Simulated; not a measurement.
# The vacancy V_O in Al2O3 (R-3c) at charge 0

How does the lattice of Al2O3 (R-3c) respond to V_O at charge 0, and which states lie at the filling edge? The model is a cell of 80 host atoms with 1 O taken out.

Main program and level: unnamed code; plane-wave PAW DFT, PBEsol and r2SCAN; relaxation and single points of a defect supercell.

## Step 1: The starting structure

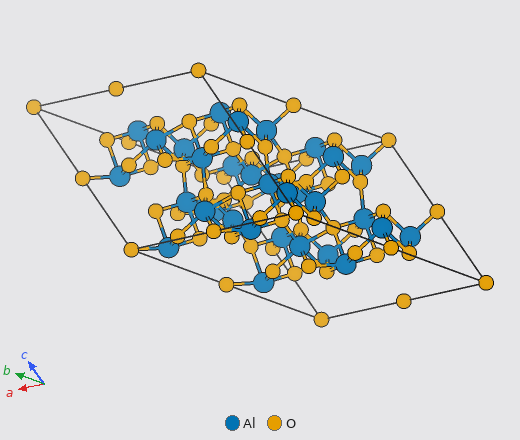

Start, viewed from a free direction; aluminium blue, oxygen orange. Bonds to atoms that aren't drawn are left out. Some periodic images of atoms are drawn too.

The cell holds 79 atoms: 32 Al and 47 O. Cell: a = 10.280 Å, b = 10.280 Å, c = 10.280 Å, α = 55.3°, β = 55.3°, γ = 55.3°. It derives from Al2O3 (space group R-3c). Nearest the centre at fractional (0.625, 0.278, 0.472): Al41 at 1.86 Å, Al2 at 1.86 Å, Al53 at 1.97 Å, Al52 at 1.97 Å, O16 at 2.53 Å, O79 at 2.53 Å, O57 at 2.62 Å, O18 at 2.62 Å.

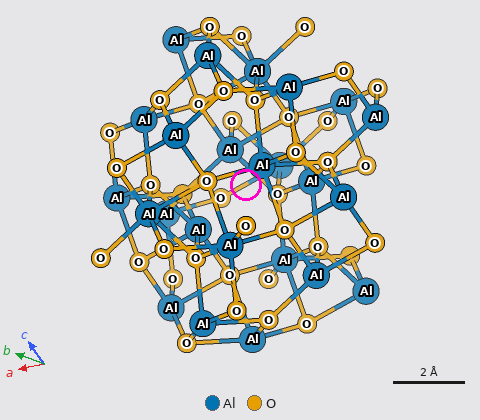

The atoms within 5 Å of the centre. A ring marks the centre wherever it is empty.

Structure file:

```xyz
79
Lattice="4.7739 2.7562 8.6765 -4.7739 2.7562 8.6765 0.0000 -5.5124 8.6765" Properties=species:S:1:pos:R:3 pbc="T T T"
Al    0.0000    0.0000    8.4326
Al    0.0000    0.0000   11.0896
Al    0.0000    0.0000    1.9252
Al    0.0000    0.0000    4.5822
O     0.9268   -1.3781    5.4228
O     1.6569    0.1136    7.5920
O    -1.6569   -0.1136    5.4228
O     0.7301    1.4917    5.4228
O    -0.7301   -1.4917    7.5920
O    -0.9268    1.3781    7.5920
Al    0.0000   -2.7562   12.7708
Al    0.0000   -2.7562   15.4279
Al    0.0000   -2.7562    6.2634
Al    0.0000   -2.7562    8.9205
O     0.9268   -4.1343    9.7611
O     1.6569   -2.6426   11.9302
O    -1.6569   -2.8698    9.7611
O     0.7301   -1.2645    9.7611
O    -0.7301   -4.2479   11.9302
O    -0.9268   -1.3781   11.9302
Al   -2.3869    1.3781   12.7708
Al   -2.3869    1.3781   15.4279
Al   -2.3869    1.3781    6.2634
Al   -2.3869    1.3781    8.9205
O    -1.4601    0.0000    9.7611
O    -0.7301    1.4917   11.9302
O    -4.0438    1.2645    9.7611
O    -1.6569    2.8698    9.7611
O    -3.1170   -0.1136   11.9302
O    -3.3137    2.7562   11.9302
Al   -2.3869   -1.3781   17.1091
Al   -2.3869   -1.3781   19.7662
Al   -2.3869   -1.3781   10.6017
Al   -2.3869   -1.3781   13.2588
O    -1.4601   -2.7562   14.0994
O    -0.7301   -1.2645   16.2685
O    -4.0438   -1.4917   14.0994
O    -1.6569    0.1136   14.0994
O    -3.1170   -2.8698   16.2685
O    -3.3137    0.0000   16.2685
Al    2.3869    1.3781   12.7708
Al    2.3869    1.3781   15.4279
Al    2.3869    1.3781    6.2634
Al    2.3869    1.3781    8.9205
O     3.3137    0.0000    9.7611
O     4.0438    1.4917   11.9302
O     0.7301    1.2645    9.7611
O     3.1170    2.8698    9.7611
O     1.4601    2.7562   11.9302
Al    2.3869   -1.3781   17.1091
Al    2.3869   -1.3781   19.7662
Al    2.3869   -1.3781   10.6017
Al    2.3869   -1.3781   13.2588
O     3.3137   -2.7562   14.0994
O     4.0438   -1.2645   16.2685
O     0.7301   -1.4917   14.0994
O     3.1170    0.1136   14.0994
O     1.6569   -2.8698   16.2685
O     1.4601    0.0000   16.2685
Al    0.0000    2.7562   17.1091
Al    0.0000    2.7562   19.7662
Al    0.0000    2.7562   10.6017
Al    0.0000    2.7562   13.2588
O     0.9268    1.3781   14.0994
O     1.6569    2.8698   16.2685
O    -1.6569    2.6426   14.0994
O     0.7301    4.2479   14.0994
O    -0.7301    1.2645   16.2685
O    -0.9268    4.1343   16.2685
Al    0.0000    0.0000   21.4474
Al    0.0000    0.0000   24.1045
Al    0.0000    0.0000   14.9400
Al    0.0000    0.0000   17.5970
O     0.9268   -1.3781   18.4376
O     1.6569    0.1136   20.6068
O    -1.6569   -0.1136   18.4376
O     0.7301    1.4917   18.4376
O    -0.7301   -1.4917   20.6068
O    -0.9268    1.3781   20.6068
```

Screening for the image-charge correction: ε∞ = (3.30, 3.30, 3.26), ε0 = (9.72, 9.72, 11.81), computed on the host (DFPT, PBEsol).

The cell's shortest repeat is 9.5 Å.

## Step 2: Relaxing the atoms, PBEsol

Random displacements of about 0.05 Å break the site symmetry at the start, so that the relaxation can reach a distorted minimum if there is one. Forces are taken at one point at (¼, ¼, ¼).

File q0.relax/input.yaml:

```yaml
crystal:
  lattice:
    - [2.38693371, 1.37809682, 4.33826903]
    - [-2.38693371, 1.37809682, 4.33826903]
    - [0.0, -2.75619364, 4.33826903]
  atoms:
    - { symbol: Al, position: [0.64792089, 0.64792089, 0.64792089] }
    - { symbol: Al, position: [0.85207911, 0.85207911, 0.85207911] }
    - { symbol: Al, position: [0.14792089, 0.14792089, 0.14792089] }
    - { symbol: Al, position: [0.35207911, 0.35207911, 0.35207911] }
    - { symbol: O, position: [0.44414023, 0.05585977, 0.75] }
    - { symbol: O, position: [0.94414023, 0.25, 0.55585977] }
    - { symbol: O, position: [0.05585977, 0.75, 0.44414023] }
    - { symbol: O, position: [0.75, 0.44414023, 0.05585977] }
    - { symbol: O, position: [0.25, 0.55585977, 0.94414023] }
    - { symbol: O, position: [0.55585977, 0.94414023, 0.25] }
  supercell: [2, 2, 2]
  defects: [{ vacancy: 48 }]
basis:
  ecutwfc: 420
  xc_grid: 2
hamiltonian:
  xc: pbesol
kpoints:
  mp_grid: { grid: [1, 1, 1], shift: [0.25, 0.25, 0.25] }
scf:
  occupations: { method: fixed }
  max_iter: 80
output:
  forces: true
  charged_corrections: { epsilon: [3.3, 3.3, 3.26], static_epsilon: [9.72, 9.72, 11.81] }
relax:
  f_tol: 0.02
  max_steps: 80
  random_displacement: { amplitude: 0.05, seed: 6126 }
checkpoint:
  write: "../q0.relax.run"
  compress: false
  write_wavefunctions: true
  write_every: 100000
```

On the command line:

```console
dft run input.yaml --threads 8 --pin off --max-ram 22609MiB --backend cpu --events-out ev --progress --plain --runs-dir out
```

Numbers of over 12 decimals in the logs are rounded to 6 here.

What it wrote:

```text
[... repeated set-up lines and file paths are left out, and long positions are rounded to six places ...]
Engine: dft, aarch64-unknown-linux-gnu
Pseudopotentials: kind: paw
Pseudopotential: Al, paw, valence charge 3, recommended cutoff 420 eV (normal), Al.paw
Pseudopotential: O, paw, valence charge 6, recommended cutoff 420 eV (normal), O.paw
Functional definition: PBEsol
  exchange = pbesol_x
  correlation = pbesol_c
Crystal: 79 atoms, lattice volume = 684.980 Å³
Basis set: ecut = 420 eV, 13367 PW (Γ), exchange–correlation on 144×144×144 points (8 copies of the dense FFT grid, shifted against one another)
Bands: 268, of which v1, the nominal top of the filled ones, is band 189 counted from 1 (188 counted from 0)
Symmetry: 1 space group operations
k-points: 1
Non-local potential: Al, projectors of the file, l = 0: 2, l = 1: 2, l = 2: 1
Non-local potential: O, projectors of the file, l = 0: 2, l = 1: 2, l = 2: 1
PAW form: soft (Blöchl's): semilocal exchange-correlation on the pseudo side does not see the compensation charge
PAW frozen core: Al, regenerated for the run's functional, and the local potential with it (the file was generated under x = pbe(κ = 0.804, μ = 0.219515), c = pbe(β = 0.066725))
PAW frozen core: O, regenerated for the run's functional, and the local potential with it (the file was generated under x = pbe(κ = 0.804, μ = 0.219515), c = pbe(β = 0.066725))
PAW one-centre angular grid: Al, 110 points (default); XC on 64 Gauss nodes
PAW one-centre angular grid: O, 110 points (default); XC on 64 Gauss nodes
Initial density: superposition of atomic densities (neutral atoms: chi_scale 0, normalization atom), corrected by the library's trained network
Initial wavefunctions: pseudopotential atomic-orbital guess
Functional: x = pbesol(κ = 0.804, μ = 0.123457), c = pbesol(β = 0.046)
SCF iter   1: F=—  HF=-43263.939760 eV  |F-HF|=—  |Δ(HF+E_count)|=         —  Δρ=1.60e-2  dr2=1.46e0  ethr=1.77e-3  ⟨swp⟩=4.0  Hψ=857  notcnv=0  defer=77
preconditioner: auto → Resta (q_TF=auto, 2.471 Å⁻¹)  ε∞=3.6  [insulator: Δε(μ)=3.846 eV  Ē_g=17.227 eV  n_scr=174 (ndim 8)  ℏωp=27.6 eV  f_vac=0.000  ε∞_Penn≈3.6]
SCF iter   2: F=—  HF=-43263.497995 eV  |F-HF|=—  |Δ(HF+E_count)|=   4.42e-1  Δρ=2.58e-3  dr2=4.98e-2  ethr=3.86e-4  ⟨swp⟩=2.0  Hψ=416  notcnv=0  defer=77
SCF iter   3: F=—  HF=-43263.488786 eV  |F-HF|=—  |Δ(HF+E_count)|=   9.21e-3  Δρ=1.39e-3  dr2=1.63e-2  ethr=1.32e-5  ⟨swp⟩=4.0  Hψ=361  notcnv=0  defer=77
SCF iter   4: F=—  HF=-43263.484527 eV  |F-HF|=—  |Δ(HF+E_count)|=   4.26e-3  Δρ=3.05e-4  dr2=4.71e-4  ethr=4.31e-6  ⟨swp⟩=3.0  Hψ=306  notcnv=0  defer=77
SCF iter   5: F=—  HF=-43263.484961 eV  |F-HF|=—  |Δ(HF+E_count)|=   4.34e-4  Δρ=1.38e-4  dr2=1.00e-4  ethr=1.25e-7  ⟨swp⟩=2.0  Hψ=422  notcnv=0  defer=77
SCF iter   6: F=-43263.484942 eV  HF=-43263.484943 eV  |F-HF|=9.14e-7  |Δ(HF+E_count)|=   1.76e-5  Δρ=2.84e-5  dr2=4.46e-6  ethr=2.65e-9  ⟨swp⟩=3.0  Hψ=948  notcnv=0
SCF 1 converged in 6 iterations: F = -43263.484942 eV  dr2 = 4.46e-6
  greatest PAW one-centre occupation: 0.860 electrons in one spin orbital (limit 2), on the O atom at site 56 (counted from 0), in its partial waves of l = 0
relax step   1: F+E_penalty+E_count = -43263.48494245 eV  Δ(F+E_penalty+E_count) = +0.000e0 eV  max|allowed force component| = 1.854e0 eV/Å  Δτ_max = 0.0000 Å  (6 SCF iters, dr2 threshold 1.00e-5 eV, accepted)
[... the SCF cycles and remarks between the steps are left out from here to the last step ...]
relax step   2: F+E_penalty+E_count = -43264.69897518 eV  Δ(F+E_penalty+E_count) = -1.214e0 eV  max|allowed force component| = 1.151e0 eV/Å  Δτ_max = 0.0676 Å  (5 SCF iters, dr2 threshold 1.00e-4 eV, accepted)
relax step   3: F+E_penalty+E_count = -43265.36750768 eV  Δ(F+E_penalty+E_count) = -6.685e-1 eV  max|allowed force component| = 1.412e-1 eV/Å  Δτ_max = 0.0995 Å  (5 SCF iters, dr2 threshold 8.28e-5 eV, accepted)
relax step   4: F+E_penalty+E_count = -43265.37524351 eV  Δ(F+E_penalty+E_count) = -7.736e-3 eV  max|allowed force component| = 3.040e-2 eV/Å  Δτ_max = 0.0155 Å  (5 SCF iters, dr2 threshold 1.25e-6 eV, accepted)
SCF iter   1: F=—  HF=-43265.375162 eV  |F-HF|=—  |Δ(HF+E_count)|=         —  Δρ=1.84e-4  dr2=2.81e-4  ethr=9.53e-7  ⟨swp⟩=5.0  Hψ=528  notcnv=0  defer=77
SCF iter   2: F=—  HF=-43265.375096 eV  |F-HF|=—  |Δ(HF+E_count)|=   6.66e-5  Δρ=9.38e-5  dr2=6.70e-5  ethr=7.44e-8  ⟨swp⟩=2.0  Hψ=277  notcnv=0  defer=77
SCF iter   3: F=—  HF=-43265.375640 eV  |F-HF|=—  |Δ(HF+E_count)|=   5.44e-4  Δρ=3.94e-5  dr2=8.41e-6  ethr=1.77e-8  ⟨swp⟩=2.0  Hψ=336  notcnv=0  defer=74
SCF iter   4: F=—  HF=-43265.375638 eV  |F-HF|=—  |Δ(HF+E_count)|=   1.96e-6  Δρ=8.77e-6  dr2=4.55e-7  ethr=2.22e-9  ⟨swp⟩=2.0  Hψ=372  notcnv=0  defer=74
SCF iter   5: F=-43265.375637 eV  HF=-43265.375638 eV  |F-HF|=2.48e-8  |Δ(HF+E_count)|=   5.96e-8  Δρ=2.62e-6  dr2=3.56e-8  ethr=2.65e-11  ⟨swp⟩=4.0  Hψ=761  notcnv=0
SCF 5 converged in 5 iterations: F = -43265.375637 eV  dr2 = 3.56e-8
relax step   5: F+E_penalty+E_count = -43265.37563748 eV  Δ(F+E_penalty+E_count) = -3.940e-4 eV  max|allowed force component| = 1.581e-2 eV/Å  Δτ_max = 0.0087 Å  (5 SCF iters, accepted)
NSCF: frozen V_eff on 1 k-points
the band table was solved once a step of the walk had ended and its energy, with any forces and stress, was formed, with the checks that follow a solve (1410 applications of the Hamiltonian). They found nothing against the state; [...]
SCF converged after 5 iterations
Free energy (F): -43265.375637 eV
Harris-Foulkes:  -43265.375638 eV  (|F-HF|=2.48e-8)
Internal energy: -43265.375637 eV  (E = F + TS)
E sigma→0 (E₀):  -43265.375637 eV
Fermi energy:    9.755907 eV
--- Per-component energies (eV) ---
  E_band       = 428.580610
  E_kinetic    = 9241.090785
  E_local      = -15871.819169  (includes V_loc(G=0)·N_el)
  E_nonlocal   = 2563.495549
  E_hartree    = 5882.954699
  E_xc         = -4770.316199
  E_vxc        = -5442.777672  (∫ρ·V_xc dr)
  E_paw        = -21740.727969  (= ΣΔE_a)
  E_vpaw       = -1827.435166  (= ΣTr[D̂ρ^β])
  E_aug_tail   = 0.118602  (compensation charges beyond the density's cutoff)
  E_ewald      = -18572.442917
  E_core_change = 2.270981  (= ΣΔE_core)
  E_smearing   = -0.000000  (= −TS)
  E_closure    = -0.000000  (closes the sum)
  Σ components = -43265.375637   (vs F -43265.375637, Δ=0.00e0)
--- Forces (eV/Å), atoms counted from 1 ---
  atom   1  Al    -0.00123191     0.00230803    -0.00144621
  atom   2  Al    -0.01580600     0.00054426    -0.00847522
  [... 13 atoms left out ...]
  atom  16  O      0.00243397     0.01121204     0.00034763
  [... 1 atom left out ...]
  atom  18  O      0.00528179     0.00471444     0.00817402
  [... 22 atoms left out ...]
  atom  41  Al     0.00881443     0.01171215     0.00940064
  [... 5 atoms left out ...]
  atom  47  O      0.00218843    -0.00374008     0.00484300
  [... 4 atoms left out ...]
  atom  52  Al     0.00324373    -0.00364810    -0.00678190
  atom  53  Al     0.00264332    -0.00160133     0.00544607
  [... 3 atoms left out ...]
  atom  57  O     -0.00716517    -0.00157002    -0.00802352
  [... 6 atoms left out ...]
  atom  64  O      0.00266813    -0.00436385    -0.00578818
  [... 14 atoms left out ...]
  atom  79  O     -0.01073560     0.00246540    -0.00019921
  max |Σ_I F_I| component: 5.26e-6 eV/Å
--- Band table (eV) ---
  k-point 0: bands = ["-11.5966", "-11.0815", "-10.6483", "-10.6414", [... 260 left out ...] "20.2309", "20.3641", "20.4500", "20.4900"]
--- Relaxed structure (5 steps of the walk, 5 accepted, 0 SCFs on fresh bases) ---
  F+E_penalty+E_count = -43265.37563748 eV   max|allowed force component| = 1.581e-2 eV/Å
  atoms:
    - { symbol: Al, position: [0.323784, 0.325522, 0.323574] }
    - { symbol: Al, position: [0.436799, 0.420065, 0.426595] }
    [... 13 atoms left out ...]
    - { symbol: O, position: [0.472881, 0.126652, 0.774918] }
    [... 1 atom left out ...]
    - { symbol: O, position: [0.376038, 0.221141, 0.527128] }
    [... 22 atoms left out ...]
    - { symbol: Al, position: [0.812593, 0.322981, 0.329475] }
    [... 5 atoms left out ...]
    - { symbol: O, position: [0.529038, 0.374933, 0.220432] }
    [... 4 atoms left out ...]
    - { symbol: Al, position: [0.573423, 0.072470, 0.574126] }
    - { symbol: Al, position: [0.675957, 0.175438, 0.677111] }
    [... 3 atoms left out ...]
    - { symbol: O, position: [0.873345, 0.222432, 0.528423] }
    [... 6 atoms left out ...]
    - { symbol: O, position: [0.720352, 0.529142, 0.374621] }
    [... 14 atoms left out ...]
    - { symbol: O, position: [0.776504, 0.974657, 0.622897] }
```

Run time: 28 s. Hardware: 8 threads of Arm Neoverse V2, shared host; peak memory 1.4 GiB.

Relaxation path:

```csv
step,energy less that of the first step (eV),largest force component (eV/Å)
1,0.0000,1.8540
2,-1.2140,1.1508
3,-1.8826,0.1412
4,-1.8903,0.0304
5,-1.8907,0.0158
```

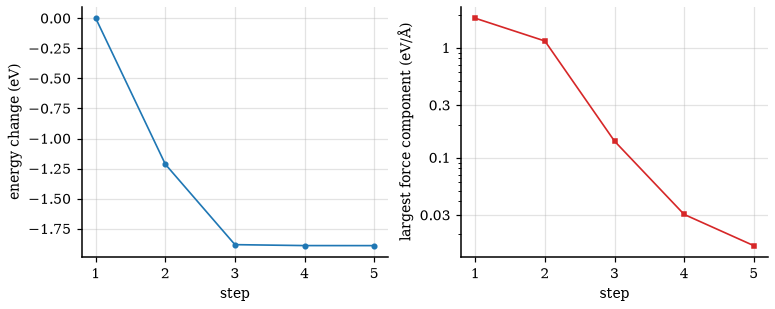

Energy and largest force along the relaxation.

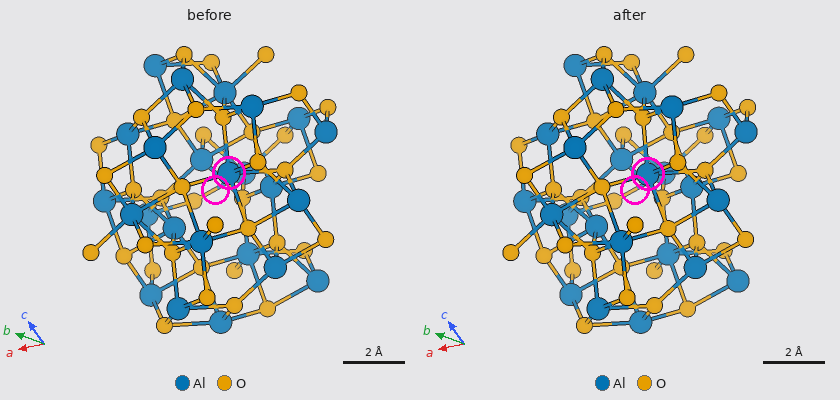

Before and after: the atoms that start within 5 Å of the centre. Al2, which moves most, is ringed if it is among them. A ring with no atom in it marks the empty centre.

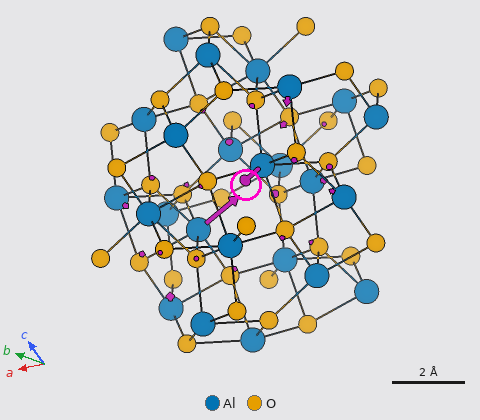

Displacements in the relaxation from the typed sites near the centre, exaggerated, the mean shift taken out; the longest in the cell stands for 0.10 Å. A ring marks the centre wherever it is empty.

The atoms that moved most (Å, from the sites as typed, ahead of the random displacement, the mean shift of all atoms taken out):

```csv
atom,dx,dy,dz,length
Al2,0.083,0.005,0.053,0.099
Al41,-0.046,-0.069,-0.053,0.099
Al33,0.018,0.016,-0.002,0.024
Al4,-0.023,-0.007,0.002,0.024
O79,-0.016,0.010,-0.002,0.019
O16,-0.001,0.018,0.002,0.019
Al53,0.006,-0.013,0.010,0.017
Al52,0.008,-0.011,-0.010,0.017
```

The largest force component ends at 0.0158 eV/Å, within the tolerance of 0.02 eV/Å. The energy fell by 1.89 eV, counted from the randomly displaced start.

The atoms nearest to the centre after the run:

```csv
atom,distance (Å)
Al41,1.764
Al2,1.770
Al53,1.982
Al52,1.991
O79,2.505
O16,2.506
O57,2.613
O18,2.624
```

(Continued in part 2 of 2.)

[Logs are printed without paths, hosts, clocks, repeated set-up lines and the standing remarks that a program may print on its own settings, such as how far it seeks lower states.]

[Hosts, paths, dates, database ids (printed as entryN), source tags and the programs' standing remarks are cut or masked in the printed files.]

[A defect's name tells the site on which it was built; relaxed atoms can leave that site.]

[For some hosts the program warned that the k-mesh of the response run may be too coarse for force constants and the static dielectric constant; such warnings are not shown here.]
